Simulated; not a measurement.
# Bands of WSe₂ along high-symmetry lines, by element

Two layers of WSe₂, with a = 3.235 Å in the plane. Calculated with the PBEsol functional and spin–orbit coupling (a plane-wave cutoff of 420 eV and 12 × 12 × 1 k-points). The size of the dots shows how much of each state lies on each element, as shares of the weight projected on atoms.

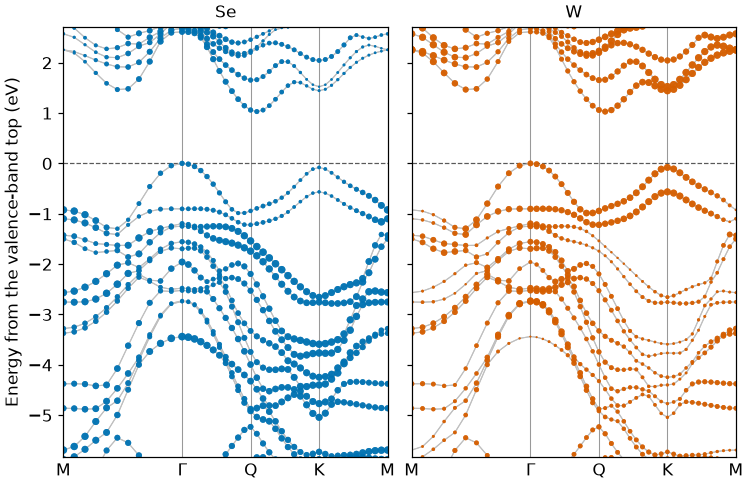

At the valence-band top, at Γ, 55 % of the weight lies on W and 45 % on Se. At the conduction-band bottom, between Q and K (about 9 % of the way from Q), 59 % of the weight lies on W and 41 % on Se. On the lines shown, the highest filled state is at Γ, the lowest empty one between Q and K (about 9 % of the way from Q). The gap between them is 1.03 eV and indirect; the smallest vertical gap is 1.52 eV, at K. Gaps from PBEsol tend to fall short of measured ones, often by a third or more.

The run (SCF and bands, PBEsol+D3(BJ), spin-orbit, WSe2, 6 atoms, k-mesh 12×12×1, cutoff 420 eV) took 77 s on 4 threads of Intel Xeon Platinum 8488C (Sapphire Rapids), shared host.
